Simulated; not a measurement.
# Lu_Zn in ZnO (P6_3mc), charge +1, part 2 of 2

Aim: the structure, spin and electronic states of Lu_Zn in ZnO (P6_3mc) with charge +1. The model is a cell of 72 host atoms with 1 Zn taken out and 1 Lu put in.

Plane-wave PAW DFT, r2SCAN; relaxation and single points of a defect supercell at fixed charge in a uniform background.

So far: Set-up; Relaxation, r2SCAN.

## (2) Relaxation, r2SCAN (continued)

Level of this step: plane-wave PAW DFT, r2SCAN; relaxation of all atoms of a defect supercell at fixed charge in a uniform background; PAW set soft_1.

Step by step:

| step | energy less that of the first step (eV) | largest force component (eV/Å) |
| --- | --- | --- |
| 1 | 0.0000 | 3.2689 |
| 2 | -1.4601 | 0.8088 |
| 3 | -1.9486 | 0.1314 |
| 4 | -1.9560 | 0.1127 |
| 5 | -1.9652 | 0.0196 |
| 6 | -1.9652 | 0.0196 |

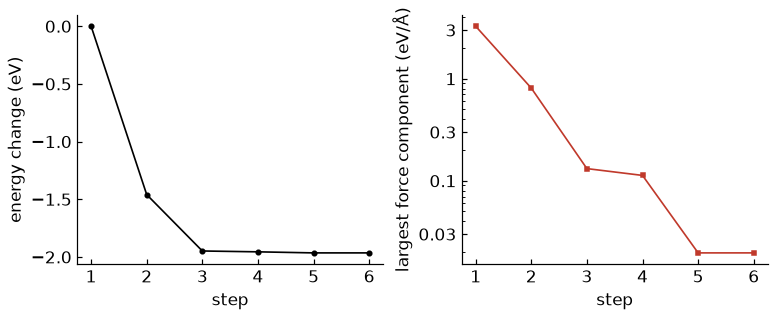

Energy and largest force along the relaxation.

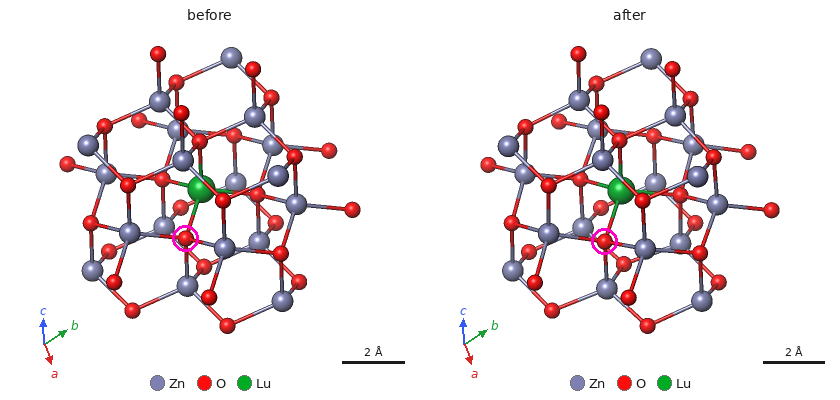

Before and after: the atoms that start within 5 Å of the centre. O35, which moves most, is ringed if it is among them.

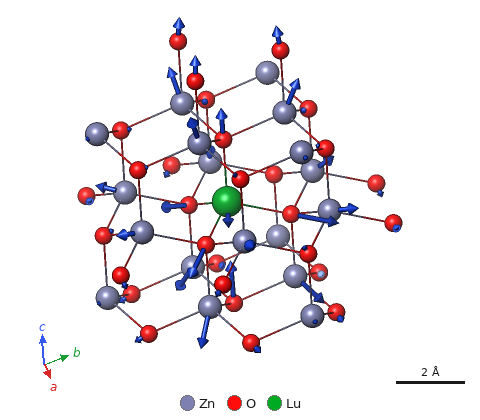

Displacements in the relaxation from the typed sites near the centre, exaggerated, the mean shift taken out; the longest in the cell stands for 0.12 Å.

The atoms that moved most (Å, from the sites as typed, ahead of the random displacement, the mean shift of all atoms taken out):

| atom | dx | dy | dz | length |
| --- | --- | --- | --- | --- |
| O35 | 0.101 | -0.058 | -0.041 | 0.123 |
| O11 | -0.102 | -0.054 | -0.040 | 0.122 |
| O43 | -0.004 | 0.115 | -0.040 | 0.122 |
| O36 | 0.004 | -0.002 | 0.111 | 0.111 |
| Zn33 | 0.058 | -0.034 | -0.073 | 0.100 |
| Zn9 | -0.051 | -0.032 | -0.071 | 0.093 |
| Zn41 | 0.002 | 0.060 | -0.070 | 0.092 |
| Zn37 | 0.035 | -0.020 | 0.076 | 0.086 |

The largest force component ends at 0.0196 eV/Å, within the tolerance of 0.02 eV/Å. The energy fell by 1.97 eV, counted from the randomly displaced start.

Neighbours of Lu38 at the end:

| atom | distance (Å) |
| --- | --- |
| O35 | 2.079 |
| O11 | 2.080 |
| O43 | 2.080 |
| O40 | 2.099 |
| O36 | 3.079 |
| Zn41 | 3.263 |
| Zn9 | 3.263 |
| Zn33 | 3.269 |
| Zn62 | 3.294 |
| Zn30 | 3.294 |
| Zn6 | 3.297 |
| Zn70 | 3.297 |
| Zn46 | 3.299 |
| Zn14 | 3.299 |
| Zn13 | 3.323 |
| Zn45 | 3.325 |

## (3) Levels and charges at this geometry

The relaxed structure is kept and the sampling changed to a 2×2×2 shifted mesh. This run also reports how far each state near the gap is spread.

The sampling is now a 2×2×2 shifted mesh.

Contents of qp1.point/input.yaml:

```yaml
crystal:
  checkpoint: "../qp1.relax.run"
  host: checkpoint
total_charge: 1
basis:
  ecutwfc: 500
  xc_grid: 2
hamiltonian:
  xc: r2scan
  pseudopotentials: { kind: paw, paw: { folder: soft_1 } }
kpoints:
  mp_grid: { grid: [2, 2, 2], shift: [0.5, 0.5, 0.5] }
scf:
  occupations: { method: fermi_dirac, width: 0.01 }
  max_iter: 100
output:
  forces: true
  eigenvalues: true
  charged_corrections:
    epsilon: [5.3, 5.3, 5.34]
    static_epsilon: [10.07, 10.07, 10.93]
    defect_position: [0.444444, 0.555556, 0.500209]
  eigenstates: { localisation: true }
  populations: true
  band_densities: [{ bands: [v1, v1] }, { bands: [c1, c1] }]
  write_density: true
  write_potential: true
  volumetric_format: npy
checkpoint:
  read: "../qp1.relax.run"
  write: "../qp1.point.run"
  compress: false
  write_wavefunctions: false
  write_every: 100000
```

Run with:

```
dft run input.yaml --threads 4 --pin off --max-ram 15073MiB --backend cpu --events-out ev --progress --plain --runs-dir out
```

Numbers of over 12 decimals in the logs are rounded to 6 here.

Output:

```text
[...]
crystal.checkpoint: the structure is that of <dir>, a `relax` run, at its step 6: its result, under r2scan at a charge of 1 e; 72 atoms read, 0 with a starting moment; crystal.structure_sha256 for this input is
Lu: projections on atomic orbitals take those of the free atom [Kr 4d10] 4f14 5s2 5p6 5d1 6s2, of charge +0.00 (hamiltonian.pseudopotentials.projection_atoms); the dataset's partial waves leave at most 4.6e-5 of an orbital's norm unspanned inside its sphere
[...]
Crystal: 72 atoms, lattice volume = 850.248 Å³
Basis set: ecut = 500 eV, 21561 PW (Γ), exchange–correlation on 144×144×160 points (8 copies of the dense FFT grid, shifted against one another)
Bands: 402, of which v1, the nominal top of the filled ones, is band 330 counted from 1 (329 counted from 0)
Symmetry: 1 space group operations
[...]
k-points: 4 of 8 (time reversal used)
[...]
SCF iter   8: F=-151649.027560 eV  HF=-151649.027560 eV  |F-HF|=1.50e-8  |Δ(HF+E_count)|=   1.22e-8  Δρ=2.01e-6  dr2=2.78e-8  dr2_τ=1.75e-9  ethr=1.52e-11  ⟨swp⟩=11.0  Hψ=12929  notcnv=0
SCF 1 converged in 8 iterations: F = -151649.027560 eV  dr2 = 2.78e-8
[...]
SCF converged after 8 iterations
Free energy (F): -151649.027560 eV
[...]
Internal energy: -151649.027560 eV  (E = F + TS)
E sigma→0 (E₀):  -151649.027560 eV
Fermi energy:    8.223041 eV
[...]
--- Forces (eV/Å), atoms counted from 1 ---
  atom   1  Zn    -0.00928485     0.00178698    -0.00068256
  atom   2  Zn     0.01521474    -0.00911299    -0.00359399
  [... 6 atoms left out ...]
  atom   9  Zn    -0.01386634    -0.00260514    -0.01745354
  [... 1 atom left out ...]
  atom  11  O      0.02895307    -0.00472598     0.00882606
  [... 1 atom left out ...]
  atom  13  Zn    -0.01485443     0.00180687     0.01886795
  [... 16 atoms left out ...]
  atom  30  Zn     0.00282644    -0.00364508     0.02915837
  [... 4 atoms left out ...]
  atom  35  O     -0.01181617     0.00946694    -0.00214817
  atom  36  O     -0.00477306     0.00511724     0.02253285
  [... 1 atom left out ...]
  atom  38  Lu    -0.01458484     0.00813015    -0.01110473
  [... 1 atom left out ...]
  atom  40  O      0.00557816    -0.00261229    -0.02091398
  atom  41  Zn    -0.00411275     0.01136435    -0.02004415
  [... 1 atom left out ...]
  atom  43  O      0.01771918    -0.02261168     0.00801147
  [... 29 atoms left out ...]
  max |Σ_I F_I| component: 1.03e-2 eV/Å
[...]
F Makov-Payne    = n/a  (the rows are of the electrons' constant alone; dft place-levels tells what screens the charge)
[...]
--- Band table (eV) ---
[...]
[... further k-points left out ...]
--- Löwdin populations: 72 sites ---
  site symbol       q [e]
     0     Zn     10.5106
     1     Zn     10.5140
  [... 6 atoms left out ...]
     8     Zn     10.5043
  [... 1 atom left out ...]
    10      O      7.0907
  [... 1 atom left out ...]
    12     Zn     10.5064
  [... 16 atoms left out ...]
    29     Zn     10.5038
  [... 4 atoms left out ...]
    34      O      7.0907
    35      O      7.2820
  [... 1 atom left out ...]
    37     Lu     24.1379
  [... 1 atom left out ...]
    39      O      7.0942
    40     Zn     10.5043
  [... 1 atom left out ...]
    42      O      7.0908
  [... 29 atoms left out ...]
  spilling = 0.008724 (of n_electrons = 660.000000)
--- Band densities, each state counted as filled ---
  window                                       electrons  max residual (eV)  cut levels
  bands: [v1, v1]                               2.000000             3.2e-9           0
  bands: [c1, c1]                               2.000000             9.7e-5           0
```

Wall time 3.5 min (4 threads of Arm Neoverse V2, shared host); peak memory 7.5 GiB.

Under r2SCAN at a 2×2×2 shifted mesh the largest force component on this structure is 0.03 eV/Å.

States next to the filling edge at the first k-point, on the run's own zero (eigenstates.tsv). The participation number counts the atoms that a state is spread over, of 72; bands count from 0.

| spin | band | energy (eV) | occupation | participation | largest share on | share |
| --- | --- | --- | --- | --- | --- | --- |
| both | 324 | 6.753 | 2.00 | 51.3 | O4 | 0.04 |
| both | 325 | 6.817 | 2.00 | 54.5 | O15 | 0.04 |
| both | 326 | 6.828 | 2.00 | 51.3 | O60 | 0.04 |
| both | 327 | 6.838 | 2.00 | 52.7 | O44 | 0.04 |
| both | 328 | 6.970 | 2.00 | 55.9 | O55 | 0.03 |
| both | 329 | 7.046 | 2.00 | 52.3 | O55 | 0.04 |
| both | 330 | 9.873 | 0.00 | 71.1 | O3 | 0.02 |
| both | 331 | 10.741 | 0.00 | 59.0 | Zn22 | 0.03 |
| both | 332 | 10.762 | 0.00 | 59.3 | Zn13 | 0.02 |
| both | 333 | 11.037 | 0.00 | 70.2 | O64 | 0.02 |
| both | 334 | 11.657 | 0.00 | 57.1 | O3 | 0.03 |

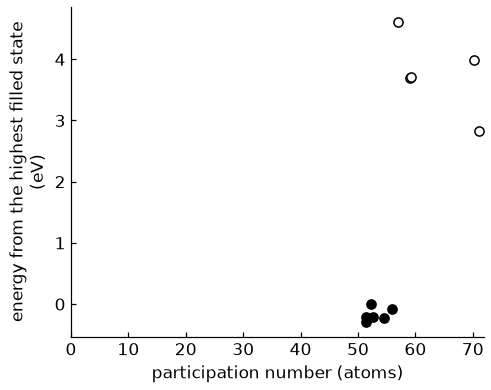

States next to the filling edge at the first k-point: energy against spread. Filled marks are occupied, open marks empty.

Under r2SCAN at the first k-point of a 2×2×2 shifted mesh, the highest filled state is spread over 52 of 72 atoms, and the lowest empty one, 2.83 eV above it, is spread over 71 of 72 atoms.

Löwdin populations of the atoms near the centre, and their excess over far atoms of the same element, which can also hold differences between inequivalent host sites (the log counts sites from 0):

| atom | distance from the centre (Å) | electrons | excess |
| --- | --- | --- | --- |
| Lu38 | 0.04 | 24.138 | - |
| O40 | 2.06 | 7.094 | -0.217 |
| O11 | 2.09 | 7.091 | -0.220 |
| O35 | 2.09 | 7.091 | -0.220 |
| O43 | 2.09 | 7.091 | -0.220 |
| O36 | 3.12 | 7.282 | -0.029 |
| Zn13 | 3.29 | 10.506 | -0.008 |
| Zn9 | 3.29 | 10.504 | -0.010 |

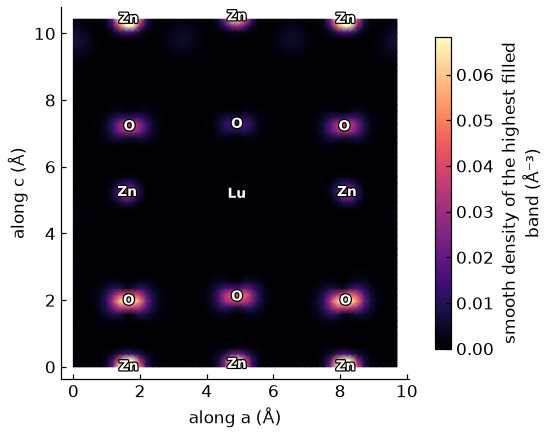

Smooth density of the highest filled band in the ac plane at fractional y = 0.556, through the centre, with atoms of Zn and O and Lu within 0.45 Å of it.

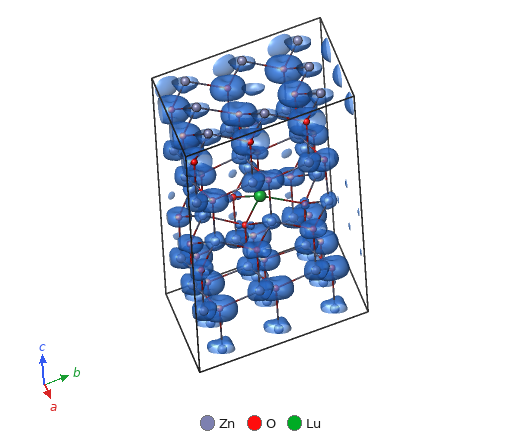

Surface of smooth density of the highest filled band = 0.0082 Å⁻³, which holds about 70 % of the integral of its size.

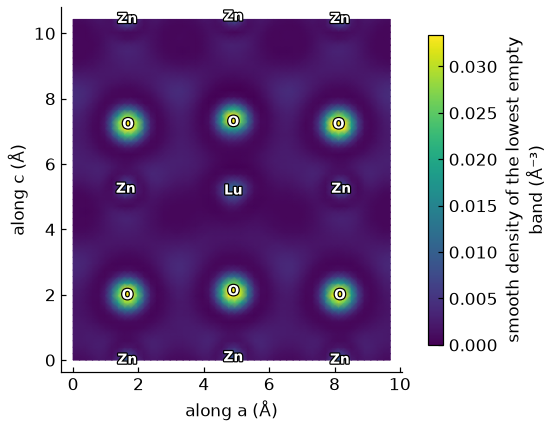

Smooth density of the lowest empty band in the ac plane at fractional y = 0.556, through the centre, with atoms of Zn and O and Lu within 0.45 Å of it.

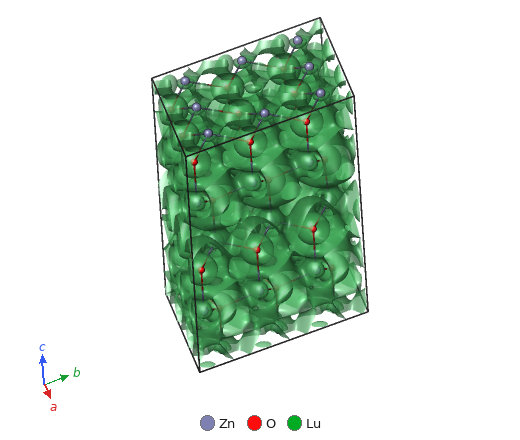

Surface of smooth density of the lowest empty band = 0.002 Å⁻³, which holds about 70 % of the integral of its size.

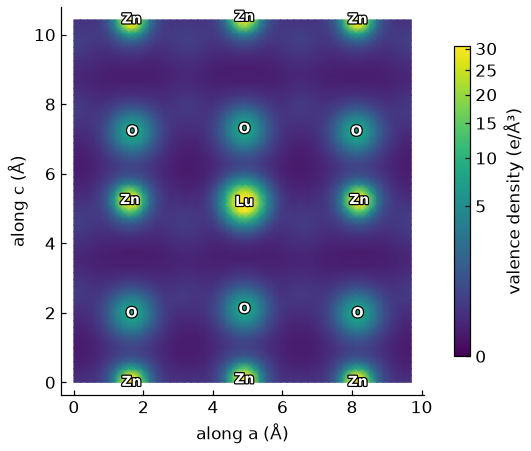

Valence density in the ac plane at fractional y = 0.556, through the centre, with atoms of Zn and O and Lu within 0.45 Å of it. It is the smooth field of the valence electrons, not physical close to the nuclei. The colour scale is stretched toward low values.

From the caveats of place-levels on the r2SCAN run of this state at a 2×2×2 shifted mesh, each cut to its opening words:

- charge +1: it parts from the run at its places by a charge that spreads by about 3.7 Å along one vector (1.5 Å or more is wide), by its potential at epsilon [5.3, 5.3, [...]
- charge +1: its displacements don't fall off away from the defect: farther atoms stand 0.018 Å off the host's places

## (4) Outcome

| Property | Result |
| --- | --- |
| charge | +1 |
| total moment | none, the run has no spin polarisation |
| energy gained in the first finished relaxation of this state as set up | 1.97 eV, from the randomly displaced start |
| largest displacement from the ideal sites | 0.12 Å |
| neighbours of Lu38 | O 2.08, O 2.08, O 2.08, O 2.10, O 3.08, Zn 3.26, Zn 3.26, Zn 3.27, Zn 3.29, Zn 3.29, Zn 3.30, Zn 3.30, Zn 3.30, Zn 3.30 Å |
| move of Lu38 off its site | 0.04 Å |
| highest filled state at the first k-point | spread over 52 of 72 atoms |
| lowest empty state at the first k-point | 2.83 eV above it, spread over 71 of 72 atoms |

**Reading.** At charge +1 the cell relaxes by 1.97 eV from its start (a figure that depends in part on that start) in its first finished relaxation; after the last one (r2SCAN) atoms stand up to 0.12 Å from the ideal sites; at the first k-point the highest filled state is spread over 52 of 72 atoms and the lowest empty one lies 2.83 eV above it. place-levels (r2SCAN) holds charge +1 at 0 μB, and puts (+1/0) at 1.25 eV (with band filling) above the valence top, with a gap of 1.23 eV. The energy fell by 1.965 eV from the randomly displaced start; against the sites as typed, O35 ends farthest off, by 0.12 Å, once the mean shift is taken out. Against a neutral run at the same places, place-levels reads the difference in charge as wide (3.73 Å where it is widest against the cell, wide from 1.46 Å); the carrier so read can be that of either run. Limits: r2SCAN makes the gap too small and tends to spread out bound carriers; spin–orbit coupling, which can matter with heavy atoms, is left out.

[Logs are printed without paths, hosts, clocks, repeated set-up lines and the standing remarks that a program may print on its own settings, such as how far it seeks lower states.]

[Hosts, paths, dates, database ids (printed as entryN), source tags and the programs' standing remarks are cut or masked in the printed files.]

[A defect's name tells the site on which it was built; relaxed atoms can leave that site.]

[For some hosts the program warned that the k-mesh of the response run may be too coarse for force constants and the static dielectric constant; such warnings are not shown here.]
